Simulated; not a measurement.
# BH3 (singlet): wave-function methods side by side at distance B1–H2 = 3.988 Å, cc-pVDZ

Aim: climb from Hartree-Fock through coupled cluster and multireference methods for BH3 (singlet) at one geometry and basis, and see what each rung misses.

Computed with an electronic-structure code, Gaussian basis. Level: cc-pVDZ, core rule «outside noble gas», up to 1 orbitals frozen.

Plan: UHF; CCSD(T) on RHF; CCSD(T) on UHF; BCCD(T) on RHF; CISD; CCSDT(Q) on RHF; CCSDT(Q) on UHF; CCSDTQ on RHF; CASSCF and MRCISD+Q, 2 electrons in 2 orbitals; CASSCF and NEVPT2, 2 electrons in 2 orbitals; CASSCF and MRCISD+Q, 6 electrons in 7 orbitals; CASSCF and NEVPT2, 6 electrons in 7 orbitals; Full CI.

18 further runs of the same task are left out: 4 for a known fault of the program, 10 that didn't finish, 4 set aside as unsound or not needed.

## 1. The geometry

The geometry derives from a PBE0/def2-TZVP stationary point (not a proven minimum). One bond is set to the value named and the two fragments are kept rigid.

4 atoms, charge 0, spin multiplicity 1.

Atoms are counted from 1 here; the program's logs count them from 0.

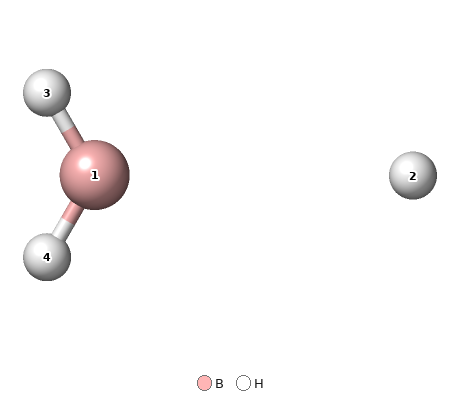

The structure; boron pink, hydrogen white; atoms are numbered from 1 in the order of the file.

Geometry (Å):

```xyz
4
charge 0, multiplicity 1
B    -0.20358   -0.00248    0.00004
H     3.78412    0.04616   -0.00082
H    -0.81288    1.02373   -0.00279
H    -0.78766   -1.04325    0.00314
```

In the tables R marks a restricted determinant and U an unrestricted one; 'pair' is the active space of 2 electrons in 2 orbitals; 'valence' is the active space of 6 electrons in 7 orbitals; energies count from the table's Hartree-Fock row.

## 2. UHF

in.yaml

```yaml
crystal:
  periodic: [false, false, false]
  atoms:
    - {symbol: B, position_ang: [-0.203582, -0.002483, 0.000044]}
    - {symbol: H, position_ang: [3.784122, 0.046156, -0.000818]}
    - {symbol: H, position_ang: [-0.812876, 1.023729, -0.002793]}
    - {symbol: H, position_ang: [-0.787663, -1.043252, 0.003139]}
basis:
  gaussian: {orbitals: cc-pVDZ}
magnetization: {spin_polarized: true, initial_magnetization: 0}
hamiltonian: {xc: hf}
output: {orbitals: {seedname: orbitals}}
```

Launch:

```bash
dft run in.yaml --threads 1 --pin off --events-out ev --progress --plain --max-ram 2393MiB
```

The log of the run:

```text
Functional definition: HF
  name "HF"
  cite "Fock, Z. Phys. 61, 126 (1930) doi:10.1007/BF01340294"
  parent pbe
  exchange = exact_x
  correlation = 0
262 factors; integrals over basis functions are off by at most 1.1e-3 eV
mean field evaluation 1: about -706.7544 eV, gradient 1.2e1 eV
mean field evaluation 2: about -706.7540 eV, gradient 1.2e1 eV
mean field evaluation 4: about -710.0849 eV, gradient 3.3e0 eV
mean field evaluation 8: about -710.2577 eV, gradient 5.1e-2 eV
mean field evaluation 16: about -714.3401 eV, gradient 6.4e-4 eV
mean field evaluation 32: about -708.4591 eV, gradient 8.7e-1 eV
mean field -714.33859137 eV, -26.2514590366 hartree, gradient 2.0e-5 eV, S^2 0.999058; 1 other end points of the search recorded, 0 dependent functions left out
reference -714.33859137 eV, -26.2514590366 hartree; 4, 4 occupied and 25, 25 virtual orbitals, 262 factors
Total energy: -714.33859137 eV, -26.2514590366 hartree
```

It took 0.09 s on 1 thread of Intel Xeon 6975P-C, shared host.

From the report: ⟨S²⟩ of the determinant 0.999 (pure singlet: 0.00). The determinant is far from a pure spin state, so its energy mixes those of several spin states (harmless only where they are near-degenerate, as at dissociation).

The unrestricted solution breaks the spin symmetry, so the restricted determinant is unstable here.

## 3. CCSD(T) on RHF

Edit in.yaml of step 2 so:

```diff
@@ -9,4 +9,3 @@
   gaussian: {orbitals: cc-pVDZ}
-magnetization: {spin_polarized: true, initial_magnetization: 0}
-hamiltonian: {xc: hf}
-output: {orbitals: {seedname: orbitals}}
+magnetization: {spin_polarized: false}
+correlation: {method: ccsd_t, electrons: outside_noble_gas}
```

Launched as before.

The log of the run (excerpt; [...] marks lines left out):

```text
Functional definition: HF
  name "HF"
  cite "Fock, Z. Phys. 61, 126 (1930) doi:10.1007/BF01340294"
  parent pbe
[...]
262 factors; integrals over basis functions are off by at most 1.1e-3 eV
[...]
mean field -710.25774311 eV, -26.1014906293 hartree, gradient 6.8e-7 eV, S^2 0.000000; 3 other end points of the search recorded, 0 dependent functions left out; unrestricted orbitals would lower it
determinant -710.25774311 eV, -26.1014906293 hartree, with singles and doubles -715.58790987 eV, -26.2973706449 hartree
determinant -708.88420027 eV, -26.0510138610 hartree, with singles and doubles -714.93954763 eV, -26.2735437719 hartree
determinant -707.79015141 eV, -26.0108083069 hartree, with no singles and doubles
[...]
unrestricted determinant -714.33859136 eV, -26.2514590366 hartree, S^2 0.9991
1 core orbitals not correlated: weight in the atoms' cores, before any rotation towards them, 1.000 or more for the frozen orbitals, at most 0.000 for the correlated occupied ones
reference -710.25774311 eV, -26.1014906293 hartree; 3, 3 occupied and 25, 25 virtual orbitals, 262 factors
second order -4.11098163 eV of doubles, -0.00000000 eV of singles
cycle   1  -3.67524209 eV  change    -1.1e0 eV  update   1.6e-1
[...]
cycle  20  -6.11952233 eV  change   -3.0e-8 eV  update   6.6e-8
perturbative correction -0.64523897 eV, -0.0237120948 hartree
WARN: the results are in doubt because among natural orbitals full CI differs from the method by +0.104 eV
Total energy: -717.02250440 eV, -26.3500910215 hartree
In doubt: among natural orbitals full CI differs from the method by +0.104 eV
```

Wall time 0.33 s (1 thread of Intel Xeon 6975P-C, shared host).

From the report: correlation -6.7648 eV; T1 0.116; largest double amplitude 0.87. The program marks this result as in doubt; its last lines say why.

## 4. CCSD(T) on UHF

Edit in.yaml of step 3 so:

```diff
@@ -9,3 +9,3 @@
   gaussian: {orbitals: cc-pVDZ}
-magnetization: {spin_polarized: false}
+magnetization: {spin_polarized: true, initial_magnetization: 0}
 correlation: {method: ccsd_t, electrons: outside_noble_gas}
```

Same command.

The log of the run (excerpt; [...] marks lines left out):

```text
Functional definition: HF
  name "HF"
  cite "Fock, Z. Phys. 61, 126 (1930) doi:10.1007/BF01340294"
  parent pbe
[...]
262 factors; integrals over basis functions are off by at most 1.1e-3 eV
[...]
mean field -714.33859137 eV, -26.2514590366 hartree, gradient 9.2e-6 eV, S^2 0.999058; 6 other end points of the search recorded, 0 dependent functions left out
determinant -714.33859137 eV, -26.2514590366 hartree, with singles and doubles -716.68811753 eV, -26.3378025305 hartree
determinant -712.66827092 eV, -26.1900758923 hartree, with singles and doubles -715.16371655 eV, -26.2817818279 hartree
determinant -710.25774311 eV, -26.1014906293 hartree, with singles and doubles -715.58790980 eV, -26.2973706422 hartree
1 core orbitals not correlated: weight in the atoms' cores, before any rotation towards them, 1.000 or more for the frozen orbitals, at most 0.000 for the correlated occupied ones
reference -714.33859137 eV, -26.2514590366 hartree; 3, 3 occupied and 25, 25 virtual orbitals, 262 factors
second order -1.80576508 eV of doubles, -0.00000000 eV of singles
cycle   1  -2.33920883 eV  change   -1.0e-1 eV  update   1.1e-2
[...]
cycle  12  -2.34507092 eV  change   -3.1e-6 eV  update   6.4e-6
perturbative correction -0.03208401 eV, -0.0011790655 hartree
Total energy: -716.71574629 eV, -26.3388178689 hartree
```

Wall time 0.48 s (1 thread of Intel Xeon 6975P-C, shared host).

From the report: ⟨S²⟩ of the determinant 0.999 (pure singlet: 0.00); correlation -2.3772 eV; T1 0.008; largest double amplitude 0.05. The determinant is far from a pure spin state, so its energy mixes those of several spin states (harmless only where they are near-degenerate, as at dissociation).

## 5. BCCD(T) on RHF

Edit in.yaml of step 4 so:

```diff
@@ -9,3 +9,3 @@
   gaussian: {orbitals: cc-pVDZ}
-magnetization: {spin_polarized: true, initial_magnetization: 0}
-correlation: {method: ccsd_t, electrons: outside_noble_gas}
+magnetization: {spin_polarized: false}
+correlation: {method: bccd_t, electrons: outside_noble_gas}
```

Same command.

The log of the run (excerpt; [...] marks lines left out):

```text
Functional definition: HF
  name "HF"
  cite "Fock, Z. Phys. 61, 126 (1930) doi:10.1007/BF01340294"
  parent pbe
[...]
262 factors; integrals over basis functions are off by at most 1.1e-3 eV
[...]
mean field -710.25774311 eV, -26.1014906293 hartree, gradient 6.8e-7 eV, S^2 0.000000; 3 other end points of the search recorded, 0 dependent functions left out; unrestricted orbitals would lower it
determinant -710.25774311 eV, -26.1014906293 hartree, with singles and doubles -715.58790987 eV, -26.2973706449 hartree
determinant -708.88420027 eV, -26.0510138610 hartree, with singles and doubles -714.93954763 eV, -26.2735437719 hartree
determinant -707.79015141 eV, -26.0108083069 hartree, with no singles and doubles
[...]
unrestricted determinant -714.33859136 eV, -26.2514590366 hartree, S^2 0.9991
1 core orbitals not correlated: weight in the atoms' cores, before any rotation towards them, 1.000 or more for the frozen orbitals, at most 0.000 for the correlated occupied ones
reference -710.25774311 eV, -26.1014906293 hartree; 3, 3 occupied and 25, 25 virtual orbitals, 262 factors
second order -4.11098163 eV of doubles, -0.00000000 eV of singles
cycle   1  -3.74859561 eV  change    -1.2e0 eV  update   1.6e-1
[...]
cycle  19  -6.13780661 eV  change    3.8e-7 eV  update   1.3e-7
perturbative correction -0.43477920 eV, -0.0159778407 hartree
WARN: these amplitudes may be one of several solutions (largest doubles amplitude 0.82, level shift 7.47 eV)
Total energy: -716.83032891 eV, -26.3430287025 hartree
```

Wall time 0.42 s (1 thread of Intel Xeon 6975P-C, shared host).

From the report: correlation -6.5726 eV; largest double amplitude 0.82. The report flags that the cluster equations may have other roots.

## 6. CISD

Edit in.yaml of step 5 so:

```diff
@@ -9,3 +9,2 @@
   gaussian: {orbitals: cc-pVDZ}
-magnetization: {spin_polarized: false}
-correlation: {method: bccd_t, electrons: outside_noble_gas}
+correlation: {active_space: {ras: {orbitals: [3, 0, 25], electrons: 6, max_holes: 2, max_particles: 2}, fixed_orbitals: true}}
```

The command is unchanged.

The log of the run:

```text
Functional definition: HF
  name "HF"
  cite "Fock, Z. Phys. 61, 126 (1930) doi:10.1007/BF01340294"
  parent pbe
  exchange = exact_x
  correlation = 0
262 factors; integrals over basis functions are off by at most 1.1e-3 eV
mean field evaluation 1: about -706.7544 eV, gradient 1.8e1 eV
mean field evaluation 2: about -706.7540 eV, gradient 1.8e1 eV
mean field evaluation 4: about -710.0849 eV, gradient 4.6e0 eV
mean field evaluation 8: about -710.2577 eV, gradient 4.4e-4 eV
mean field evaluation 16: about -708.8842 eV, gradient 4.1e-5 eV
mean field -710.25774311 eV, -26.1014906293 hartree, gradient 6.8e-7 eV, S^2 0.000000; 2 other end points of the search recorded, 0 dependent functions left out
reference -710.25774311 eV, -26.1014906293 hartree; 4, 4 occupied and 25, 25 virtual orbitals, 262 factors
state -715.62395964 eV, -26.2986954494 hartree
Total energy: -715.62395964 eV, -26.2986954494 hartree
```

It took 0.33 s on 1 thread of Intel Xeon 6975P-C, shared host.

From the report: 2,272 determinants.

## 7. CCSDT(Q) on RHF

Edit in.yaml of step 6 so:

```diff
@@ -9,2 +9,3 @@
   gaussian: {orbitals: cc-pVDZ}
-correlation: {active_space: {ras: {orbitals: [3, 0, 25], electrons: 6, max_holes: 2, max_particles: 2}, fixed_orbitals: true}}
+magnetization: {spin_polarized: false}
+correlation: {method: ccsdt_q, electrons: outside_noble_gas}
```

The command is unchanged.

The log of the run (excerpt; [...] marks lines left out):

```text
Functional definition: HF
  name "HF"
  cite "Fock, Z. Phys. 61, 126 (1930) doi:10.1007/BF01340294"
  parent pbe
[...]
490 factors; integrals over basis functions are off by at most 1.4e-7 eV
[...]
mean field -710.25774072 eV, -26.1014905414 hartree, gradient 6.8e-7 eV, S^2 0.000000; 3 other end points of the search recorded, 0 dependent functions left out; unrestricted orbitals would lower it
determinant -710.25774072 eV, -26.1014905414 hartree, with singles and doubles -715.58789868 eV, -26.2973702336 hartree
determinant -708.88419935 eV, -26.0510138271 hartree, with singles and doubles -714.93953446 eV, -26.2735432881 hartree
determinant -707.79014822 eV, -26.0108081896 hartree, with no singles and doubles
[...]
unrestricted determinant -714.33859291 eV, -26.2514590932 hartree, S^2 0.9991
1 core orbitals not correlated: weight in the atoms' cores, before any rotation towards them, 1.000 or more for the frozen orbitals, at most 0.000 for the correlated occupied ones
reference -710.25774072 eV, -26.1014905414 hartree; 3, 3 occupied and 25, 25 virtual orbitals, 490 factors
second order -4.11102284 eV of doubles, -0.00000000 eV of singles
cycle   1  -3.67525560 eV  change    -1.1e0 eV  update   1.6e-1
[...]
cycle  23  -6.46883042 eV  change    4.3e-8 eV  update   1.5e-8
perturbative correction -0.02189997 eV, -0.0008048091 hartree
WARN: these amplitudes may be one of several solutions (largest doubles amplitude 0.93, level shift 7.47 eV)
Total energy: -716.74847111 eV, -26.3400204838 hartree
```

Wall time 0.96 s (1 thread of Intel Xeon 6975P-C, shared host).

From the report: correlation -6.4907 eV; T1 0.115; largest double amplitude 0.93. The report flags that the cluster equations may have other roots.

## 8. CCSDT(Q) on UHF

Edit in.yaml of step 7 so:

```diff
@@ -9,3 +9,3 @@
   gaussian: {orbitals: cc-pVDZ}
-magnetization: {spin_polarized: false}
+magnetization: {spin_polarized: true, initial_magnetization: 0}
 correlation: {method: ccsdt_q, electrons: outside_noble_gas}
```

Same command.

The log of the run (excerpt; [...] marks lines left out):

```text
Functional definition: HF
  name "HF"
  cite "Fock, Z. Phys. 61, 126 (1930) doi:10.1007/BF01340294"
  parent pbe
[...]
490 factors; integrals over basis functions are off by at most 1.4e-7 eV
[...]
mean field -714.33859291 eV, -26.2514590932 hartree, gradient 9.2e-6 eV, S^2 0.999058; 6 other end points of the search recorded, 0 dependent functions left out
determinant -714.33859291 eV, -26.2514590932 hartree, with singles and doubles -716.68811806 eV, -26.3378025502 hartree
determinant -712.66827411 eV, -26.1900760095 hartree, with singles and doubles -715.16371962 eV, -26.2817819405 hartree
determinant -710.25774072 eV, -26.1014905414 hartree, with singles and doubles -715.58789866 eV, -26.2973702327 hartree
1 core orbitals not correlated: weight in the atoms' cores, before any rotation towards them, 1.000 or more for the frozen orbitals, at most 0.000 for the correlated occupied ones
reference -714.33859291 eV, -26.2514590932 hartree; 3, 3 occupied and 25, 25 virtual orbitals, 490 factors
second order -1.80577545 eV of doubles, -0.00000000 eV of singles
cycle   1  -2.19724428 eV  change   -3.9e-1 eV  update   4.4e-2
[...]
cycle  24  -2.39269216 eV  change    9.1e-9 eV  update   2.8e-7
perturbative correction -0.00323876 eV, -0.0001190223 hartree
Total energy: -716.73452382 eV, -26.3395079304 hartree
```

Run time: 2.5 s. Hardware: 1 thread of Intel Xeon 6975P-C, shared host.

From the report: ⟨S²⟩ of the determinant 0.999 (pure singlet: 0.00); correlation -2.3959 eV; T1 0.015; largest double amplitude 0.39. The determinant is far from a pure spin state, so its energy mixes those of several spin states (harmless only where they are near-degenerate, as at dissociation).

## 9. CCSDTQ on RHF

Edit in.yaml of step 8 so:

```diff
@@ -9,3 +9,3 @@
   gaussian: {orbitals: cc-pVDZ}
-magnetization: {spin_polarized: true, initial_magnetization: 0}
-correlation: {method: ccsdt_q, electrons: outside_noble_gas}
+magnetization: {spin_polarized: false}
+correlation: {method: ccsdtq, electrons: outside_noble_gas}
```

Same command.

The log of the run (excerpt; [...] marks lines left out):

```text
Functional definition: HF
  name "HF"
  cite "Fock, Z. Phys. 61, 126 (1930) doi:10.1007/BF01340294"
  parent pbe
[...]
490 factors; integrals over basis functions are off by at most 1.4e-7 eV
[...]
mean field -710.25774072 eV, -26.1014905414 hartree, gradient 6.8e-7 eV, S^2 0.000000; 3 other end points of the search recorded, 0 dependent functions left out; unrestricted orbitals would lower it
determinant -710.25774072 eV, -26.1014905414 hartree, with singles and doubles -715.58789868 eV, -26.2973702336 hartree
determinant -708.88419935 eV, -26.0510138271 hartree, with singles and doubles -714.93953446 eV, -26.2735432881 hartree
determinant -707.79014822 eV, -26.0108081896 hartree, with no singles and doubles
[...]
unrestricted determinant -714.33859291 eV, -26.2514590932 hartree, S^2 0.9991
1 core orbitals not correlated: weight in the atoms' cores, before any rotation towards them, 1.000 or more for the frozen orbitals, at most 0.000 for the correlated occupied ones
reference -710.25774072 eV, -26.1014905414 hartree; 3, 3 occupied and 25, 25 virtual orbitals, 490 factors
second order -4.11102284 eV of doubles, -0.00000000 eV of singles
cycle   1  -3.67525560 eV  change    -1.1e0 eV  update   1.6e-1
[...]
cycle  23  -6.48114322 eV  change    1.3e-7 eV  update   2.6e-8
WARN: these amplitudes may be one of several solutions (largest doubles amplitude 0.93, level shift 7.47 eV)
Total energy: -716.73888394 eV, -26.3396681618 hartree
```

Wall time 10 s (1 thread of Intel Xeon 6975P-C, shared host); peak memory 0.25 GiB.

From the report: correlation -6.4811 eV; T1 0.114; largest double amplitude 0.93. The report flags that the cluster equations may have other roots.

## 10. CASSCF and MRCISD+Q, 2 electrons in 2 orbitals

Edit in.yaml of step 9 so:

```diff
@@ -9,3 +9,2 @@
   gaussian: {orbitals: cc-pVDZ}
-magnetization: {spin_polarized: false}
-correlation: {method: ccsdtq, electrons: outside_noble_gas}
+correlation: {method: fic_mrcisd_q, electrons: outside_noble_gas, active_space: {window: {electrons: 2, orbitals: 2}}}
```

The command is unchanged.

The log of the run (excerpt; [...] marks lines left out):

```text
Functional definition: HF
  name "HF"
  cite "Fock, Z. Phys. 61, 126 (1930) doi:10.1007/BF01340294"
  parent pbe
[...]
262 factors; integrals over basis functions are off by at most 1.1e-3 eV
[...]
mean field -710.25774311 eV, -26.1014906293 hartree, gradient 6.8e-7 eV, S^2 0.000000; 2 other end points of the search recorded, 0 dependent functions left out; unrestricted orbitals would lower it
reference -710.25774311 eV, -26.1014906293 hartree; 4, 4 occupied and 25, 25 virtual orbitals, 262 factors
state -714.32119838 eV, -26.2508198562 hartree
contracted CI cycle   1: correlation 0.00000000 eV, 0.0000000000 hartree, residual 1.18e1 eV
contracted CI cycle   2: correlation -2.28074619 eV, -0.0838158764 hartree, residual 1.55e0 eV
contracted CI cycle   3: correlation -2.32355492 eV, -0.0853890684 hartree, residual 3.54e-1 eV
contracted CI cycle   4: correlation -2.32646250 eV, -0.0854959198 hartree, residual 1.20e-1 eV
contracted CI cycle   5: correlation -2.32680245 eV, -0.0855084127 hartree, residual 4.50e-2 eV
contracted CI cycle   6: correlation -2.32684528 eV, -0.0855099869 hartree, residual 1.58e-2 eV
contracted CI cycle   7: correlation -2.32685031 eV, -0.0855101719 hartree, residual 4.57e-3 eV
contracted CI cycle   8: correlation -2.32685069 eV, -0.0855101858 hartree, residual 1.26e-3 eV
contracted CI cycle   9: correlation -2.32685072 eV, -0.0855101869 hartree, residual 3.56e-4 eV
state -714.32119838 eV, -26.2508198562 hartree; corrected -716.75898254 eV, -26.3404067716 hartree
Total energy: -716.75898254 eV, -26.3404067716 hartree
```

Run time: 0.18 s. Hardware: 1 thread of Intel Xeon 6975P-C, shared host.

From the report: 4 determinants; active occupations 1.13, 0.87.

## 11. CASSCF and NEVPT2, 2 electrons in 2 orbitals

Edit in.yaml of step 10 so:

```diff
@@ -9,2 +9,2 @@
   gaussian: {orbitals: cc-pVDZ}
-correlation: {method: fic_mrcisd_q, electrons: outside_noble_gas, active_space: {window: {electrons: 2, orbitals: 2}}}
+correlation: {method: sc_nevpt2, electrons: outside_noble_gas, active_space: {window: {electrons: 2, orbitals: 2}}}
```

Launched as before.

The log of the run:

```text
Functional definition: HF
  name "HF"
  cite "Fock, Z. Phys. 61, 126 (1930) doi:10.1007/BF01340294"
  parent pbe
  exchange = exact_x
  correlation = 0
262 factors; integrals over basis functions are off by at most 1.1e-3 eV
mean field evaluation 1: about -706.7544 eV, gradient 1.8e1 eV
mean field evaluation 2: about -706.7540 eV, gradient 1.8e1 eV
mean field evaluation 4: about -710.0849 eV, gradient 4.6e0 eV
mean field evaluation 8: about -710.2577 eV, gradient 4.4e-4 eV
mean field evaluation 16: about -708.8842 eV, gradient 4.1e-5 eV
mean field -710.25774311 eV, -26.1014906293 hartree, gradient 6.8e-7 eV, S^2 0.000000; 2 other end points of the search recorded, 0 dependent functions left out; unrestricted orbitals would lower it
reference -710.25774311 eV, -26.1014906293 hartree; 4, 4 occupied and 25, 25 virtual orbitals, 262 factors
state -714.32119838 eV, -26.2508198562 hartree
state -714.32119838 eV, -26.2508198562 hartree; corrected -716.15222211 eV, -26.3181087370 hartree
Total energy: -716.15222211 eV, -26.3181087370 hartree
```

Wall time 0.12 s (1 thread of Intel Xeon 6975P-C, shared host).

From the report: 4 determinants; active occupations 1.13, 0.87.

(Part 1 of 2 ends here.)
